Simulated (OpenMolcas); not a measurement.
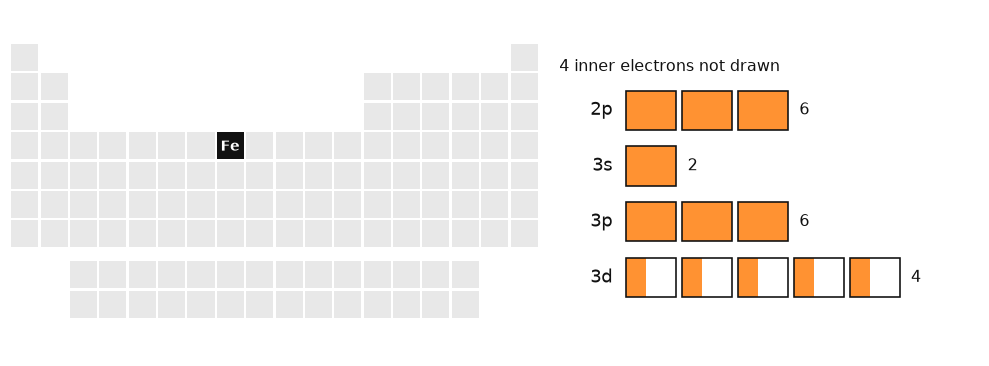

Fig. 1: Left, the place of iron in the periodic table; right, the outer shells of the leading configuration of the lowest level: a box for each of the 2l + 1 orbitals, shaded by the share of the shell that is filled, with the electron count at the right.

# Fe⁴⁺: multiconfigurational calculation (part 1 of 2)

Fe⁴⁺, among 6 point charges of −2 e at 1.66 Å, octahedron (Oh), whose field is part of the energies. Computed at this level: state-averaged CASSCF, active space 4 electrons in the shell 3d, basis ANO-RCC-VDZP, DKH2 scalar Hamiltonian, spin-orbit coupling by RASSI with atomic mean-field integrals (OpenMolcas).

### Results in brief

- outcome: converged
- energy of the lowest spin-free term: −1282.81954 hartree
- energy of the lowest spin-orbit level: −1282.82019 hartree
- largest spread among components of a term: 0.0 cm⁻¹
- hardware: 1 thread of Arm Neoverse V2, 24 GiB of memory available, shared host
- wall time: 18 s

### Remarks

Without dynamic correlation the splittings between terms come out too large, often by 20 to 50 %. To bear in mind: orbital doublet at a regular site, Jahn-Teller distortion not allowed for; point charges lack covalency, field too small at true ligand charges; small active space favours high spin, ground spin may be wrong.

### Input file
```
&GATEWAY
Coord
1

Fe 0.0 0.0 0.0
Basis=ANO-RCC-VDZP
Group=XYZ
NoMove
AngMom=0.0 0.0 0.0
AMFI
XField
3 Angstrom 0
1.660000 0.000000 0.000000 -2.000000
0.000000 1.660000 0.000000 -2.000000
0.000000 0.000000 1.660000 -2.000000
&SEWARD
&RASSCF
FileOrb=start.orb
Symmetry=1
Spin=5
nActEl=4 0 0
Inactive=3 6
Ras2=5 0
CIRoot=5 5 1
SDav=5
CIMx=300
Iter=120 100
PrWF=0.3
OrbListing=Nothing
MaxOrb=0
>>> COPY $Project.JobIph JOB001
&RASSCF
FileOrb=start.orb
Symmetry=1
Spin=3
nActEl=4 0 0
Inactive=3 6
Ras2=5 0
CIRoot=45 45 1
SDav=45
CIMx=300
Iter=120 100
PrWF=0.3
OrbListing=Nothing
MaxOrb=0
>>> COPY $Project.JobIph JOB002
&RASSCF
FileOrb=start.orb
Symmetry=1
Spin=1
nActEl=4 0 0
Inactive=3 6
Ras2=5 0
CIRoot=50 50 1
SDav=50
CIMx=300
Iter=120 100
PrWF=0.3
OrbListing=Nothing
MaxOrb=0
>>> COPY $Project.JobIph JOB003
&RASSI
NrOfJobIphs=3 5 45 50
1 2 3 4 5
1 2 3 4 5 6 7 8 9 10 11 12 13 14 15 16 17 18 19 20 21 22 23 24 25 26 27
28 29 30 31 32 33 34 35 36 37 38 39 40 41 42 43 44 45
1 2 3 4 5 6 7 8 9 10 11 12 13 14 15 16 17 18 19 20 21 22 23 24 25 26 27
28 29 30 31 32 33 34 35 36 37 38 39 40 41 42 43 44 45 46 47 48 49 50
IphNames
JOB001
JOB002
JOB003
EJob
SpinOrbit
DIPRint=1.0
SOCoupling=1000.0
Subsets=2
Property=9
'ANGMOM' 1 'ANGMOM' 2 'ANGMOM' 3 'MLTPL  1' 1 'MLTPL  1' 2 'MLTPL  1' 3
'AMFI' 1 'AMFI' 2 'AMFI' 3
SOProperty=3
'ANGMOM' 1 'ANGMOM' 2 'ANGMOM' 3
```

The file start.orb holds starting orbitals from an earlier step. A driver script formed the levels outside the program, from RASSI's spin-orbit matrix and the active-space energies, averaged over the components of each term or state.

Run as:
```bash
OMP_NUM_THREADS=1 MOLCAS_MEM=1689 MOLCAS_PROJECT=a pymolcas a.inp > a.log  # once for each step of the input, in one work folder
```

### The program's output (extracts)
```
--- SEWARD ---
Basis set label: FE.ANO-RCC...5S4P2D1F.

      Electronic valence basis set:
      ------------------
      Associated Effective Charge  26.000000 au
      Associated Actual Charge     26.000000 au
      Nuclear Model: Point charge

      Shell  nPrim  nBasis  Cartesian Spherical Contaminant
         s      21       5        X
         p      15       4        X
         d      10       2                 X
         f       6       1                 X
                  Relativistic Douglas-Kroll-Hess integrals:
                    - DKH order of Hamiltonian: 2
                    - DKH order of Properties : 0
                  Atomic mean-field integrals
--- RASSCF ---
Wave function specifications:
      -----------------------------

      Number of closed shell electrons          18
      Number of electrons in active shells       4
      Max number of holes in RAS1 space          0
      Max nr of electrons in RAS3 space          0
      Number of inactive orbitals                9
      Number of active orbitals                  5
      Number of secondary orbitals              20
      Spin quantum number                      2.0
      State symmetry                             1
Orbital specifications:
      -----------------------

      Symmetry species                           1   2
                                                ag  au
      Frozen orbitals                            0   0
      Inactive orbitals                          3   6
      Active orbitals                            5   0
      RAS1 orbitals                              0   0
      RAS2 orbitals                              5   0
      RAS3 orbitals                              0   0
      Secondary orbitals                         7  13
      Deleted orbitals                           0   0
      Number of basis functions                 15  19
      Number of CSFs                             5
      Number of root(s) required                 5
      Iter CI   SX   CI       RASSCF       Energy    max ROT     max BLB   max BLB  Level Ln srch  Step   QN
          iter iter root      energy       change     param      element    value   shift minimum  type update
 Nr of preliminary CI iterations:   1
      Total energies have been shifted. Add                -1000.00 au
        1   1    6    0  -282.24136496    0.00E+00  -2.36E-01*   4  10 2 -6.51E-01*  0.15   0.00    SX    NO
        2   1    6    0  -282.79032608   -5.49E-01*  1.97E-02    6  12 2  2.17E-01*  0.50   0.00    SX    NO
        3   1    5    0  -282.80473222   -1.44E-02* -9.11E-03    6  13 1  1.47E-02*  0.45   0.00    SX    NO
        4   1    5    0  -282.80533796   -6.06E-04* -8.62E-04    6  12 2  9.48E-03*  0.46   0.00    SX    NO
        5   1    4    0  -282.80536561   -2.76E-05*  4.21E-04    1  10 2  6.68E-04*  0.46   0.96    QN   YES
        6   1    4    0  -282.80536692   -1.31E-06* -4.42E-05    4  11 1  5.71E-05   0.46   1.09    QN   YES
        7   1    3    0  -282.80536693   -1.02E-08* -1.75E-06    6   9 2 -6.47E-06   0.46   1.02    QN   YES
        8   1    3    0  -282.80536693   -4.25E-11   4.55E-07    6   9 2 -1.12E-06   0.46   1.21    QN   YES
      Convergence after  8 iterations
        9   1    3    0  -282.80536693   -2.27E-13   4.55E-07    6   9 2 -1.26E-08   0.46   1.21    QN   YES
      Natural orbitals and occupation numbers for root  1
      sym 1:   1.000000   1.000000   0.000000   1.000000   1.000000
      Natural orbitals and occupation numbers for root  2
      sym 1:   1.000000   0.000000   1.000000   1.000000   1.000000
      Natural orbitals and occupation numbers for root  3
      sym 1:   1.000000  -0.000000   1.000000   1.000000   1.000000
::    RASSCF root number  1 Total energy:  -1282.81954292
::    RASSCF root number  2 Total energy:  -1282.81954292
::    RASSCF root number  3 Total energy:  -1282.79591627
::    RASSCF root number  4 Total energy:  -1282.79591627
::    RASSCF root number  5 Total energy:  -1282.79591627
--- RASSCF ---
Wave function specifications:
      -----------------------------

      Number of closed shell electrons          18
      Number of electrons in active shells       4
      Max number of holes in RAS1 space          0
      Max nr of electrons in RAS3 space          0
      Number of inactive orbitals                9
      Number of active orbitals                  5
      Number of secondary orbitals              20
      Spin quantum number                      1.0
      State symmetry                             1
Orbital specifications:
      -----------------------

      Symmetry species                           1   2
                                                ag  au
      Frozen orbitals                            0   0
      Inactive orbitals                          3   6
      Active orbitals                            5   0
      RAS1 orbitals                              0   0
      RAS2 orbitals                              5   0
      RAS3 orbitals                              0   0
      Secondary orbitals                         7  13
      Deleted orbitals                           0   0
      Number of basis functions                 15  19
      Number of CSFs                            45
      Number of root(s) required                45
      Iter CI   SX   CI       RASSCF       Energy    max ROT     max BLB   max BLB  Level Ln srch  Step   QN
          iter iter root      energy       change     param      element    value   shift minimum  type update
 Nr of preliminary CI iterations:   1
      Total energies have been shifted. Add                -1000.00 au
        1   1    4    0  -282.61832888    0.00E+00  -1.26E-02    4  11 1 -1.73E-02*  0.45   0.00    SX    NO
        2   1    5    0  -282.61931932   -9.90E-04*  1.07E-03    6  10 2 -1.18E-02*  0.44   0.00    SX    NO
        3   1    4    0  -282.61936547   -4.62E-05*  6.21E-04    4  11 1 -8.51E-04*  0.44   0.00    SX    NO
        4   1    4    0  -282.61936774   -2.27E-06*  5.05E-05    6  10 2 -5.60E-04*  0.44   0.00    SX    NO
        5   1    3    0  -282.61936786   -1.13E-07* -3.16E-05    4  11 1 -4.31E-05   0.44   1.00    QN   YES
        6   1    3    0  -282.61936786   -5.94E-09   1.96E-06    4  11 1 -2.52E-06   0.44   1.06    QN   YES
      Convergence after  6 iterations
        7   1    3    0  -282.61936786   -2.18E-11   1.96E-06    6   7 2  2.24E-07   0.44   1.06    QN   YES
      Natural orbitals and occupation numbers for root  1
      sym 1:   0.995381   1.002225   0.069691   1.730743   0.201961
      Natural orbitals and occupation numbers for root  2
      sym 1:   1.737266   0.992256   0.073054   1.003659   0.193765
      Natural orbitals and occupation numbers for root  3
      sym 1:   1.734772   0.992621   0.197095   1.003912   0.071600
::    RASSCF root number  1 Total energy:  -1282.71003199
::    RASSCF root number  2 Total energy:  -1282.71003199
::    RASSCF root number  3 Total energy:  -1282.71003199
::    RASSCF root number  4 Total energy:  -1282.69523848
::    RASSCF root number  5 Total energy:  -1282.69523848
::    RASSCF root number  6 Total energy:  -1282.68879356
::    RASSCF root number  7 Total energy:  -1282.68879356
::    RASSCF root number  8 Total energy:  -1282.68879356
::    RASSCF root number  9 Total energy:  -1282.68710372
::    RASSCF root number 10 Total energy:  -1282.68710372
::    RASSCF root number 11 Total energy:  -1282.68710372
::    RASSCF root number 12 Total energy:  -1282.67686801
::    RASSCF root number 13 Total energy:  -1282.66894977
::    RASSCF root number 14 Total energy:  -1282.66894977
::    RASSCF root number 15 Total energy:  -1282.66894977
::    RASSCF root number 16 Total energy:  -1282.66779865
::    RASSCF root number 17 Total energy:  -1282.66278348
::    RASSCF root number 18 Total energy:  -1282.66278348
::    RASSCF root number 19 Total energy:  -1282.66278348
::    RASSCF root number 20 Total energy:  -1282.65553014
::    RASSCF root number 21 Total energy:  -1282.65553014
::    RASSCF root number 22 Total energy:  -1282.65165417
::    RASSCF root number 23 Total energy:  -1282.65165417
::    RASSCF root number 24 Total energy:  -1282.65165417
::    RASSCF root number 25 Total energy:  -1282.64031677
::    RASSCF root number 26 Total energy:  -1282.64031677
::    RASSCF root number 27 Total energy:  -1282.64031677
::    RASSCF root number 28 Total energy:  -1282.63515887
::    RASSCF root number 29 Total energy:  -1282.63515887
::    RASSCF root number 30 Total energy:  -1282.63515887
--- RASSCF ---
Wave function specifications:
      -----------------------------

      Number of closed shell electrons          18
      Number of electrons in active shells       4
      Max number of holes in RAS1 space          0
      Max nr of electrons in RAS3 space          0
      Number of inactive orbitals                9
      Number of active orbitals                  5
      Number of secondary orbitals              20
      Spin quantum number                      0.0
      State symmetry                             1
Orbital specifications:
      -----------------------

      Symmetry species                           1   2
                                                ag  au
      Frozen orbitals                            0   0
      Inactive orbitals                          3   6
      Active orbitals                            5   0
      RAS1 orbitals                              0   0
      RAS2 orbitals                              5   0
      RAS3 orbitals                              0   0
      Secondary orbitals                         7  13
      Deleted orbitals                           0   0
      Number of basis functions                 15  19
      Number of CSFs                            50
      Number of root(s) required                50
      Iter CI   SX   CI       RASSCF       Energy    max ROT     max BLB   max BLB  Level Ln srch  Step   QN
          iter iter root      energy       change     param      element    value   shift minimum  type update
 Nr of preliminary CI iterations:   1
      Total energies have been shifted. Add                -1000.00 au
        1   1    3    0  -282.52689610    0.00E+00   6.40E-03    4  11 1 -8.74E-03*  0.44   0.00    SX    NO
        2   1    5    0  -282.52715295   -2.57E-04* -5.55E-04    6  10 2 -6.12E-03*  0.43   0.00    SX    NO
        3   1    4    0  -282.52716535   -1.24E-05* -3.23E-04    4  11 1 -4.40E-04*  0.43   0.00    SX    NO
        4   1    4    0  -282.52716598   -6.24E-07*  2.70E-05    6  10 2 -2.99E-04*  0.43   0.00    SX    NO
        5   1    3    0  -282.52716601   -3.16E-08*  1.62E-05    4  11 1 -2.27E-05   0.43   0.99    QN   YES
        6   1    3    0  -282.52716601   -1.69E-09   1.24E-06    4  11 1 -1.59E-06   0.43   1.07    QN   YES
      Convergence after  6 iterations
        7   1    3    0  -282.52716601   -4.77E-12   1.24E-06    6   7 2  1.11E-07   0.43   1.07    QN   YES
      Natural orbitals and occupation numbers for root  1
      sym 1:   1.716922   0.746303   0.120953   1.277221   0.138601
      Natural orbitals and occupation numbers for root  2
      sym 1:   1.735122   0.141152   0.765148   1.247526   0.111052
      Natural orbitals and occupation numbers for root  3
      sym 1:   1.736525   0.851858   0.116460   1.139931   0.155226
::    RASSCF root number  1 Total energy:  -1282.64935580
::    RASSCF root number  2 Total energy:  -1282.64935580
::    RASSCF root number  3 Total energy:  -1282.64935580
::    RASSCF root number  4 Total energy:  -1282.64773998
::    RASSCF root number  5 Total energy:  -1282.64773998
::    RASSCF root number  6 Total energy:  -1282.63439925
::    RASSCF root number  7 Total energy:  -1282.63157203
::    RASSCF root number  8 Total energy:  -1282.63157203
::    RASSCF root number  9 Total energy:  -1282.63157203
::    RASSCF root number 10 Total energy:  -1282.63141510
::    RASSCF root number 11 Total energy:  -1282.62660418
::    RASSCF root number 12 Total energy:  -1282.62660418
::    RASSCF root number 13 Total energy:  -1282.62660418
::    RASSCF root number 14 Total energy:  -1282.61107497
::    RASSCF root number 15 Total energy:  -1282.61107497
::    RASSCF root number 16 Total energy:  -1282.61107497
::    RASSCF root number 17 Total energy:  -1282.60728089
::    RASSCF root number 18 Total energy:  -1282.60728089
::    RASSCF root number 19 Total energy:  -1282.59197178
::    RASSCF root number 20 Total energy:  -1282.58653758
::    RASSCF root number 21 Total energy:  -1282.58653758
::    RASSCF root number 22 Total energy:  -1282.58653758
::    RASSCF root number 23 Total energy:  -1282.58208122
::    RASSCF root number 24 Total energy:  -1282.58208122
::    RASSCF root number 25 Total energy:  -1282.55704385
::    RASSCF root number 26 Total energy:  -1282.55541969
::    RASSCF root number 27 Total energy:  -1282.55541969
::    RASSCF root number 28 Total energy:  -1282.55541969
::    RASSCF root number 29 Total energy:  -1282.53046837
::    RASSCF root number 30 Total energy:  -1282.53046837
```

(Continued in part 2.)
